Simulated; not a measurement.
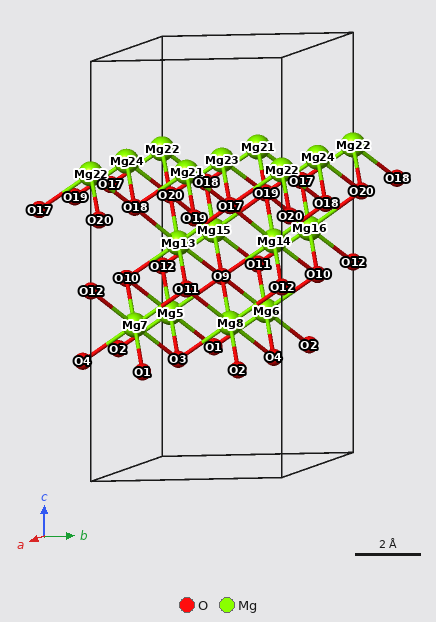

**Figure 1.** The input geometry (ball-and-stick view of the cell of the calculation, with the vacuum cut short, seen slightly off an axis; bonded neighbours outside the cell are drawn too; atoms are numbered from 1 in the order of the input). An atom can appear more than once, as a periodic image. Near neighbours in the periodic cell (some may lie outside the picture): O has 3 Mg at 2.10 Å; Mg has 6 O at 2.09 to 2.13 Å; O has 6 Mg at 2.08 to 2.13 Å; Mg has 3 O at 2.08 to 2.10 Å.

Run report: MgO, single-point calculation (part 1 of 2)

- system: MgO (slab, 24 atoms in the cell)
- method: DFT PBE+D3(BJ), scalar-relativistic, plane waves, PAW, no spin polarisation

The structure derives from an entry of the Crystallography Open Database. It belongs to a series of runs on one base structure; here: the slab at its places in the relaxed adsorbed structure. Figures and captions count atoms from 1; the log counts them from 0 in places.

The input:
```yaml
crystal:
  lattice:
    - [5.9506164682, 0.0, 0.0]
    - [-2.9753082341, 5.1533850297, 0.0]
    - [0.0, 0.0, 27.2333225009]
  atoms:
    - { symbol: O, position: [0.1666666667, 0.3333333333, 0.2937577668] }
    - { symbol: O, position: [0.1666666667, 0.8333333333, 0.2937577668] }
    - { symbol: O, position: [0.6666666667, 0.3333333333, 0.2937577668] }
    - { symbol: O, position: [0.6666666667, 0.8333333333, 0.2937577668] }
    - { symbol: Mg, position: [0.3333333333, 0.1666666667, 0.3383599082] }
    - { symbol: Mg, position: [0.3333333333, 0.6666666667, 0.3383599082] }
    - { symbol: Mg, position: [0.8333333333, 0.1666666667, 0.3383599082] }
    - { symbol: Mg, position: [0.8333333333, 0.6666666667, 0.3383599082] }
    - { symbol: O, position: [0.5, 0.5, 0.3829620496] }
    - { symbol: O, position: [0.5, 0.0, 0.3829620496] }
    - { symbol: O, position: [0.0, 0.5, 0.3829620496] }
    - { symbol: O, position: [0.0, 0.0, 0.3829620496] }
    - { symbol: Mg, position: [0.6666846734, 0.3332337648, 0.4267150541] }
    - { symbol: Mg, position: [0.666721367, 0.8336022963, 0.4267494587] }
    - { symbol: Mg, position: [0.166541105, 0.3333088444, 0.4267777775] }
    - { symbol: Mg, position: [0.166751472, 0.8335300251, 0.4267796415] }
    - { symbol: O, position: [0.8334079399, 0.6671330309, 0.4726979718] }
    - { symbol: O, position: [0.8338064997, 0.1668067332, 0.4730968206] }
    - { symbol: O, position: [0.3332615391, 0.6665681994, 0.4729434827] }
    - { symbol: O, position: [0.3329123115, 0.166920899, 0.472916828] }
    - { symbol: Mg, position: [-0.0005760906, 0.5010424276, 0.5165109608] }
    - { symbol: Mg, position: [-0.000600083, -0.0007972892, 0.516750691] }
    - { symbol: Mg, position: [0.5014498132, 0.5002574403, 0.5160219531] }
    - { symbol: Mg, position: [0.4998348234, 0.0004062406, 0.5168662509] }
basis:
  ecutwfc: 420
kpoints:
  mp_grid: { grid: [3, 3, 1] }
hamiltonian:
  xc: pbe
  dispersion: d3bj
scf:
  occupations: { method: gaussian, width: 0.05 }
output:
  forces: true
  eigenvalues: true
  write_density: true
  volumetric_format: npy
efield:
  axis: 3
  dipole_correction: true
  ramp_width: 0.04
```

Command:
```bash
dft run input.yaml --threads 4 --pin off --max-ram 10240MiB --backend cpu --events-out ev --progress --plain --runs-dir out
```

What the program printed:
```
Engine: dft, x86_64-unknown-linux-gnu
Pseudopotentials: kind: paw
Pseudopotential: O, paw, valence charge 6, recommended cutoff 420 eV (normal), O.paw
Pseudopotential: Mg, paw, valence charge 10, recommended cutoff 420 eV (normal), Mg.paw
Functional definition: PBE
  parameter kappa = 0.804
  parameter beta = 0.06672455060314922
  exchange = pbe_x(kappa = kappa, mu = beta*pi^2/3)
  correlation = pbe_c(beta = beta)
Crystal: 24 atoms, lattice volume = 835.132 Å³
Basis set: ecut = 420 eV, 16267 PW (Γ), exchange–correlation on 80×80×384 points (8 copies of the dense FFT grid, shifted against one another)
Bands: 120, of which v1, the nominal top of the filled ones, is band 96 counted from 1 (95 counted from 0)
Symmetry: 1 space group operations
Space group: P1 (ITA 1), of the structure as read, at distance tolerance 9.4e-5 Å
k-points: 5 of 9 (time reversal used)
Non-local potential: O, projectors of the file, l = 0: 2, l = 1: 2, l = 2: 1
Non-local potential: Mg, projectors of the file, l = 0: 3, l = 1: 2, l = 2: 1
PAW form: soft (Blöchl's): semilocal exchange-correlation on the pseudo side does not see the compensation charge
PAW one-centre angular grid: O, 110 points (default); XC on 64 Gauss nodes
PAW one-centre angular grid: Mg, 110 points (default); XC on 64 Gauss nodes
Initial density: superposition of atomic densities (neutral atoms: chi_scale 0, normalization atom), corrected by the library's trained network
Initial wavefunctions: pseudopotential atomic-orbital guess
Functional: x = pbe(κ = 0.804, μ = 0.2195149727645171), c = pbe(β = 0.06672455060314922)
SCF iter   1: F=—  HF=-29913.308436 eV  |F-HF|=—  |Δ(HF+E_count)|=         —  Δρ=1.88e-2  dr2=4.00e1  ethr=1.77e-3  p=0.807 e·Å  D=1.75e-1 V/Å  ΔV_dip=-4.76 eV  dr2_dipole=1.44e1  V_vac-E_F(+/−)=4.94/9.70 eV  ⟨swp⟩=11.2  Hψ=3275  notcnv=0  defer=59
efield: sawtooth ramp at fractional position 0.8853 (placed from the atoms, in the widest stretch of the axis that holds none; the zero of the levels goes with the place), width 0.0400; the density the first Hamiltonian is built on has a dipole p = 0.807 e·Å; the dipole correction subtracts the counter field D = 1.75e-1 V/Å, which shifts the + side's vacuum level by -4.76 eV against the − side's; the planar-averaged density in the ramp window peaks in size at 2.3e-6 e/Å³
preconditioner: auto → LDOS  [insulator: Δε(μ)=0.098 eV  Ē_g=12.745 eV  σ=0.050 eV  W_gap=0.68  n_scr=126 (ndim 8)  ℏωp=12.6 eV  f_vac=0.650  D(μ)=10.29/eV (n_scr^D=54)  ε∞_Penn≈2.0  β→1.0]
SCF iter   2: F=—  HF=-29913.268563 eV  |F-HF|=—  |Δ(HF+E_count)|=   3.99e-2  Δρ=1.07e-2  dr2=8.34e0  ethr=1.77e-3  p=1.068 e·Å  D=2.31e-1 V/Å  ΔV_dip=-6.30 eV  dr2_dipole=2.78e0  V_vac-E_F(+/−)=3.91/10.21 eV  ⟨swp⟩=2.0  Hψ=754  notcnv=0  defer=76
SCF iter   3: F=—  HF=-29913.628285 eV  |F-HF|=—  |Δ(HF+E_count)|=   3.60e-1  Δρ=1.02e-2  dr2=1.02e1  ethr=1.77e-3  p=1.169 e·Å  D=2.53e-1 V/Å  ΔV_dip=-6.90 eV  dr2_dipole=3.77e0  V_vac-E_F(+/−)=3.26/10.16 eV  ⟨swp⟩=2.2  Hψ=768  notcnv=0  defer=76
SCF iter   4: F=—  HF=-29913.167291 eV  |F-HF|=—  |Δ(HF+E_count)|=   4.61e-1  Δρ=9.92e-3  dr2=7.74e0  ethr=1.77e-3  p=1.035 e·Å  D=2.24e-1 V/Å  ΔV_dip=-6.11 eV  dr2_dipole=2.76e0  V_vac-E_F(+/−)=3.98/10.08 eV  ⟨swp⟩=2.0  Hψ=598  notcnv=0  defer=76
SCF iter   5: F=—  HF=-29913.046992 eV  |F-HF|=—  |Δ(HF+E_count)|=   1.20e-1  Δρ=9.81e-3  dr2=7.27e0  ethr=1.77e-3  p=1.006 e·Å  D=2.18e-1 V/Å  ΔV_dip=-5.93 eV  dr2_dipole=2.60e0  V_vac-E_F(+/−)=4.13/10.06 eV  ⟨swp⟩=1.0  Hψ=690  notcnv=0  defer=76
SCF iter   6: F=—  HF=-29913.300405 eV  |F-HF|=—  |Δ(HF+E_count)|=   2.53e-1  Δρ=1.01e-2  dr2=7.99e0  ethr=1.77e-3  p=1.070 e·Å  D=2.32e-1 V/Å  ΔV_dip=-6.31 eV  dr2_dipole=2.87e0  V_vac-E_F(+/−)=3.78/10.09 eV  ⟨swp⟩=1.2  Hψ=527  notcnv=0  defer=76
SCF iter   7: F=—  HF=-29913.228305 eV  |F-HF|=—  |Δ(HF+E_count)|=   7.21e-2  Δρ=1.01e-2  dr2=7.83e0  ethr=1.77e-3  p=1.052 e·Å  D=2.28e-1 V/Å  ΔV_dip=-6.21 eV  dr2_dipole=2.80e0  V_vac-E_F(+/−)=3.87/10.08 eV  ⟨swp⟩=1.2  Hψ=743  notcnv=0  defer=76
SCF iter   8: F=—  HF=-29913.229208 eV  |F-HF|=—  |Δ(HF+E_count)|=   9.03e-4  Δρ=1.02e-2  dr2=7.82e0  ethr=1.77e-3  p=1.037 e·Å  D=2.25e-1 V/Å  ΔV_dip=-6.12 eV  dr2_dipole=2.76e0  V_vac-E_F(+/−)=3.95/10.07 eV  ⟨swp⟩=1.8  Hψ=542  notcnv=0  defer=76
SCF iter   9: F=—  HF=-29913.343607 eV  |F-HF|=—  |Δ(HF+E_count)|=   1.14e-1  Δρ=1.01e-2  dr2=8.18e0  ethr=1.77e-3  p=1.061 e·Å  D=2.30e-1 V/Å  ΔV_dip=-6.26 eV  dr2_dipole=2.90e0  V_vac-E_F(+/−)=3.82/10.08 eV  ⟨swp⟩=1.0  Hψ=524  notcnv=0  defer=76
SCF iter  10: F=—  HF=-29913.319992 eV  |F-HF|=—  |Δ(HF+E_count)|=   2.36e-2  Δρ=1.04e-2  dr2=8.16e0  ethr=1.77e-3  p=1.048 e·Å  D=2.27e-1 V/Å  ΔV_dip=-6.19 eV  dr2_dipole=2.86e0  V_vac-E_F(+/−)=3.88/10.06 eV  ⟨swp⟩=1.0  Hψ=524  notcnv=0  defer=76
SCF iter  11: F=—  HF=-29913.240699 eV  |F-HF|=—  |Δ(HF+E_count)|=   7.93e-2  Δρ=1.08e-2  dr2=7.94e0  ethr=1.77e-3  p=1.019 e·Å  D=2.21e-1 V/Å  ΔV_dip=-6.01 eV  dr2_dipole=2.71e0  V_vac-E_F(+/−)=3.99/10.00 eV  ⟨swp⟩=1.8  Hψ=545  notcnv=0  defer=76
SCF iter  12: F=—  HF=-29912.797161 eV  |F-HF|=—  |Δ(HF+E_count)|=   4.44e-1  Δρ=4.32e-3  dr2=2.65e0  ethr=1.77e-3  p=0.884 e·Å  D=1.91e-1 V/Å  ΔV_dip=-5.21 eV  dr2_dipole=9.48e-1  V_vac-E_F(+/−)=4.67/9.88 eV  ⟨swp⟩=1.0  Hψ=690  notcnv=0  defer=76
SCF iter  13: F=—  HF=-29912.811679 eV  |F-HF|=—  |Δ(HF+E_count)|=   1.45e-2  Δρ=9.89e-3  dr2=6.17e0  ethr=1.38e-3  p=0.952 e·Å  D=2.06e-1 V/Å  ΔV_dip=-5.62 eV  dr2_dipole=2.21e0  V_vac-E_F(+/−)=4.44/10.05 eV  ⟨swp⟩=2.0  Hψ=564  notcnv=0  defer=76  recentre
SCF iter  14: F=—  HF=-29912.998042 eV  |F-HF|=—  |Δ(HF+E_count)|=   1.86e-1  Δρ=1.05e-2  dr2=7.06e0  ethr=1.38e-3  p=0.980 e·Å  D=2.12e-1 V/Å  ΔV_dip=-5.78 eV  dr2_dipole=2.48e0  V_vac-E_F(+/−)=4.25/10.04 eV  ⟨swp⟩=2.0  Hψ=709  notcnv=0  defer=76
SCF iter  15: F=—  HF=-29913.263675 eV  |F-HF|=—  |Δ(HF+E_count)|=   2.66e-1  Δρ=1.00e-2  dr2=7.81e0  ethr=1.38e-3  p=1.044 e·Å  D=2.26e-1 V/Å  ΔV_dip=-6.16 eV  dr2_dipole=2.78e0  V_vac-E_F(+/−)=3.92/10.08 eV  ⟨swp⟩=1.8  Hψ=532  notcnv=0  defer=76
SCF iter  16: F=—  HF=-29913.292252 eV  |F-HF|=—  |Δ(HF+E_count)|=   2.86e-2  Δρ=9.84e-3  dr2=8.04e0  ethr=1.38e-3  p=1.048 e·Å  D=2.27e-1 V/Å  ΔV_dip=-6.18 eV  dr2_dipole=2.85e0  V_vac-E_F(+/−)=3.90/10.08 eV  ⟨swp⟩=1.0  Hψ=690  notcnv=0  defer=76
SCF iter  17: F=—  HF=-29913.347362 eV  |F-HF|=—  |Δ(HF+E_count)|=   5.51e-2  Δρ=9.87e-3  dr2=8.24e0  ethr=1.38e-3  p=1.061 e·Å  D=2.30e-1 V/Å  ΔV_dip=-6.26 eV  dr2_dipole=2.93e0  V_vac-E_F(+/−)=3.83/10.09 eV  ⟨swp⟩=1.0  Hψ=524  notcnv=0  defer=76
SCF iter  18: F=—  HF=-29913.129809 eV  |F-HF|=—  |Δ(HF+E_count)|=   2.18e-1  Δρ=9.64e-3  dr2=7.66e0  ethr=1.38e-3  p=1.003 e·Å  D=2.17e-1 V/Å  ΔV_dip=-5.92 eV  dr2_dipole=2.70e0  V_vac-E_F(+/−)=4.15/10.07 eV  ⟨swp⟩=1.0  Hψ=524  notcnv=0  defer=76
SCF iter  19: F=—  HF=-29913.238220 eV  |F-HF|=—  |Δ(HF+E_count)|=   1.08e-1  Δρ=9.81e-3  dr2=7.86e0  ethr=1.38e-3  p=1.038 e·Å  D=2.25e-1 V/Å  ΔV_dip=-6.12 eV  dr2_dipole=2.80e0  V_vac-E_F(+/−)=3.96/10.08 eV  ⟨swp⟩=1.0  Hψ=690  notcnv=0  defer=76
SCF iter  20: F=—  HF=-29913.303710 eV  |F-HF|=—  |Δ(HF+E_count)|=   6.55e-2  Δρ=9.94e-3  dr2=8.06e0  ethr=1.38e-3  p=1.056 e·Å  D=2.29e-1 V/Å  ΔV_dip=-6.23 eV  dr2_dipole=2.87e0  V_vac-E_F(+/−)=3.85/10.08 eV  ⟨swp⟩=1.0  Hψ=524  notcnv=0  defer=76
SCF iter  21: F=—  HF=-29913.310900 eV  |F-HF|=—  |Δ(HF+E_count)|=   7.19e-3  Δρ=1.01e-2  dr2=8.12e0  ethr=1.38e-3  p=1.047 e·Å  D=2.27e-1 V/Å  ΔV_dip=-6.18 eV  dr2_dipole=2.86e0  V_vac-E_F(+/−)=3.88/10.06 eV  ⟨swp⟩=1.6  Hψ=527  notcnv=0  defer=76
SCF iter  22: F=—  HF=-29913.245422 eV  |F-HF|=—  |Δ(HF+E_count)|=   6.55e-2  Δρ=9.98e-3  dr2=7.98e0  ethr=1.38e-3  p=1.036 e·Å  D=2.24e-1 V/Å  ΔV_dip=-6.11 eV  dr2_dipole=2.82e0  V_vac-E_F(+/−)=3.93/10.04 eV  ⟨swp⟩=1.0  Hψ=524  notcnv=0  defer=76
SCF iter  23: F=—  HF=-29913.117383 eV  |F-HF|=—  |Δ(HF+E_count)|=   1.28e-1  Δρ=1.00e-2  dr2=7.60e0  ethr=1.38e-3  p=1.003 e·Å  D=2.17e-1 V/Å  ΔV_dip=-5.92 eV  dr2_dipole=2.67e0  V_vac-E_F(+/−)=4.11/10.03 eV  ⟨swp⟩=1.0  Hψ=557  notcnv=0  defer=76
SCF iter  24: F=—  HF=-29912.753504 eV  |F-HF|=—  |Δ(HF+E_count)|=   3.64e-1  Δρ=8.09e-3  dr2=4.40e0  ethr=1.38e-3  p=0.903 e·Å  D=1.96e-1 V/Å  ΔV_dip=-5.33 eV  dr2_dipole=1.50e0  V_vac-E_F(+/−)=4.66/9.99 eV  ⟨swp⟩=1.2  Hψ=662  notcnv=0  defer=76
SCF iter  25: F=—  HF=-29914.957149 eV  |F-HF|=—  |Δ(HF+E_count)|=    2.20e0  Δρ=2.38e-2  dr2=5.67e1  ethr=1.38e-3  p=0.625 e·Å  D=1.35e-1 V/Å  ΔV_dip=-3.69 eV  dr2_dipole=2.05e1  V_vac-E_F(+/−)=5.95/9.64 eV  ⟨swp⟩=2.4  Hψ=945  notcnv=0  defer=80  recentre
SCF iter  26: F=—  HF=-29913.027044 eV  |F-HF|=—  |Δ(HF+E_count)|=    1.93e0  Δρ=9.18e-3  dr2=7.00e0  ethr=1.38e-3  p=0.987 e·Å  D=2.14e-1 V/Å  ΔV_dip=-5.83 eV  dr2_dipole=2.49e0  V_vac-E_F(+/−)=4.24/10.06 eV  ⟨swp⟩=2.0  Hψ=719  notcnv=0  defer=81
SCF iter  27: F=—  HF=-29913.076548 eV  |F-HF|=—  |Δ(HF+E_count)|=   4.95e-2  Δρ=9.29e-3  dr2=7.25e0  ethr=1.38e-3  p=0.995 e·Å  D=2.16e-1 V/Å  ΔV_dip=-5.87 eV  dr2_dipole=2.57e0  V_vac-E_F(+/−)=4.19/10.06 eV  ⟨swp⟩=1.2  Hψ=695  notcnv=0  defer=76
SCF iter  28: F=—  HF=-29913.087156 eV  |F-HF|=—  |Δ(HF+E_count)|=   1.06e-2  Δρ=9.41e-3  dr2=7.34e0  ethr=1.38e-3  p=0.996 e·Å  D=2.16e-1 V/Å  ΔV_dip=-5.88 eV  dr2_dipole=2.60e0  V_vac-E_F(+/−)=4.17/10.05 eV  ⟨swp⟩=1.0  Hψ=524  notcnv=0  defer=76
SCF iter  29: F=—  HF=-29913.023150 eV  |F-HF|=—  |Δ(HF+E_count)|=   6.40e-2  Δρ=9.16e-3  dr2=7.17e0  ethr=1.38e-3  p=0.983 e·Å  D=2.13e-1 V/Å  ΔV_dip=-5.80 eV  dr2_dipole=2.54e0  V_vac-E_F(+/−)=4.27/10.07 eV  ⟨swp⟩=1.0  Hψ=524  notcnv=0  defer=76
SCF iter  30: F=—  HF=-29913.046834 eV  |F-HF|=—  |Δ(HF+E_count)|=   2.37e-2  Δρ=9.21e-3  dr2=7.23e0  ethr=1.38e-3  p=0.988 e·Å  D=2.14e-1 V/Å  ΔV_dip=-5.83 eV  dr2_dipole=2.56e0  V_vac-E_F(+/−)=4.24/10.07 eV  ⟨swp⟩=1.0  Hψ=524  notcnv=0  defer=76
SCF iter  31: F=—  HF=-29913.123450 eV  |F-HF|=—  |Δ(HF+E_count)|=   7.66e-2  Δρ=9.27e-3  dr2=7.48e0  ethr=5.21e-7  p=1.008 e·Å  D=2.19e-1 V/Å  ΔV_dip=-5.95 eV  dr2_dipole=2.66e0  V_vac-E_F(+/−)=4.14/10.09 eV  ⟨swp⟩=19.4  Hψ=4737  notcnv=0
Mixer restart at iter 31: flushing history
iteration 31: the SCF's residuals had fallen too slowly under its mixing. It goes on by minimising its free energy, and can end on another state than longer mixing would; under `scf.algorithm: density_mixing` no SCF does so, but by `scf.convergence.dm_fallback`
SCF iter  32: F=—  HF=-29917.926402 eV  |F-HF|=—  |Δ(HF+E_count)|=    4.80e0  Δρ=4.60e-2  dr2=2.32e2  ethr=5.21e-7  p=1.415 e·Å  D=3.07e-1 V/Å  ΔV_dip=-8.35 eV  dr2_dipole=8.59e1  V_vac-E_F(+/−)=1.85/10.20 eV  ⟨swp⟩=20.6  Hψ=6558  notcnv=0
SCF iter  33: F=—  HF=-29913.053204 eV  |F-HF|=—  |Δ(HF+E_count)|=    4.87e0  Δρ=1.13e-2  dr2=6.19e0  ethr=5.21e-7  p=0.882 e·Å  D=1.91e-1 V/Å  ΔV_dip=-5.21 eV  dr2_dipole=1.88e0  V_vac-E_F(+/−)=4.70/9.91 eV  ⟨swp⟩=19.6  Hψ=5566  notcnv=0
SCF iter  34: F=—  HF=-29912.782917 eV  |F-HF|=—  |Δ(HF+E_count)|=   2.70e-1  Δρ=6.32e-3  dr2=2.99e0  ethr=5.21e-7  p=0.901 e·Å  D=1.95e-1 V/Å  ΔV_dip=-5.32 eV  dr2_dipole=1.04e0  V_vac-E_F(+/−)=4.73/10.05 eV  ⟨swp⟩=18.8  Hψ=4865  notcnv=0
SCF iter  35: F=—  HF=-29912.759672 eV  |F-HF|=—  |Δ(HF+E_count)|=   2.32e-2  Δρ=3.72e-3  dr2=1.18e0  ethr=5.21e-7  p=0.924 e·Å  D=2.00e-1 V/Å  ΔV_dip=-5.45 eV  dr2_dipole=4.18e-1  V_vac-E_F(+/−)=4.63/10.08 eV  ⟨swp⟩=13.6  Hψ=3596  notcnv=0
SCF iter  36: F=—  HF=-29912.753309 eV  |F-HF|=—  |Δ(HF+E_count)|=   6.36e-3  Δρ=7.71e-4  dr2=1.30e-2  ethr=5.21e-7  p=0.915 e·Å  D=1.98e-1 V/Å  ΔV_dip=-5.40 eV  dr2_dipole=2.31e-3  V_vac-E_F(+/−)=4.66/10.06 eV  ⟨swp⟩=10.0  Hψ=3282  notcnv=0
SCF iter  37: F=—  HF=-29912.752976 eV  |F-HF|=—  |Δ(HF+E_count)|=   3.33e-4  Δρ=1.47e-4  dr2=3.64e-4  ethr=5.21e-7  p=0.916 e·Å  D=1.98e-1 V/Å  ΔV_dip=-5.41 eV  dr2_dipole=3.70e-5  V_vac-E_F(+/−)=4.66/10.07 eV  ⟨swp⟩=7.6  Hψ=2295  notcnv=0
SCF iter  38: F=—  HF=-29912.752964 eV  |F-HF|=—  |Δ(HF+E_count)|=   1.19e-5  Δρ=2.55e-5  dr2=5.34e-5  ethr=1.89e-7  p=0.916 e·Å  D=1.98e-1 V/Å  ΔV_dip=-5.41 eV  dr2_dipole=1.98e-5  V_vac-E_F(+/−)=4.66/10.07 eV  ⟨swp⟩=3.8  Hψ=1553  notcnv=0
SCF iter  39: F=—  HF=-29912.752964 eV  |F-HF|=—  |Δ(HF+E_count)|=   3.66e-7  Δρ=7.83e-6  dr2=4.58e-6  ethr=2.78e-8  p=0.916 e·Å  D=1.99e-1 V/Å  ΔV_dip=-5.41 eV  dr2_dipole=1.64e-6  V_vac-E_F(+/−)=4.66/10.07 eV  ⟨swp⟩=1.2  Hψ=1244  notcnv=0
SCF iter  40: F=—  HF=-29912.752964 eV  |F-HF|=—  |Δ(HF+E_count)|=   2.65e-8  Δρ=2.15e-6  dr2=4.50e-7  ethr=2.39e-9  p=0.916 e·Å  D=1.99e-1 V/Å  ΔV_dip=-5.41 eV  dr2_dipole=1.67e-7  V_vac-E_F(+/−)=4.66/10.07 eV  ⟨swp⟩=2.0  Hψ=1346  notcnv=0
SCF iter  41: F=-29912.752964 eV  HF=-29912.752964 eV  |F-HF|=4.25e-8  |Δ(HF+E_count)|=   2.68e-9  Δρ=6.08e-7  dr2=3.20e-8  ethr=5.21e-11  p=0.916 e·Å  D=1.99e-1 V/Å  ΔV_dip=-5.41 eV  dr2_dipole=1.15e-8  V_vac-E_F(+/−)=4.66/10.07 eV  ⟨swp⟩=3.0  Hψ=1466  notcnv=0
SCF iter  42: F=-29912.752964 eV  HF=-29912.752964 eV  |F-HF|=4.21e-8  |Δ(HF+E_count)|=  6.55e-11  Δρ=6.05e-7  dr2=3.16e-8  ethr=1.66e-11  p=0.916 e·Å  D=1.99e-1 V/Å  ΔV_dip=-5.41 eV  dr2_dipole=1.14e-8  V_vac-E_F(+/−)=4.66/10.07 eV  ⟨swp⟩=3.0  Hψ=1466  notcnv=0
SCF 1 converged in 42 iterations: F = -29912.752964 eV  dr2 = 3.16e-8
  greatest PAW one-centre occupation: 1.000 electrons in one spin orbital (limit 2), on the Mg atom at site 6 (counted from 0), in its partial waves of l = 0
```

The PBE+D3(BJ) single point behind this (24 atoms in its input) took 82 s (wall time) on 4 threads of Intel Xeon 6975P-C (Granite Rapids), with a peak memory of 2.5 GiB. The host was shared, and the program was a development build.
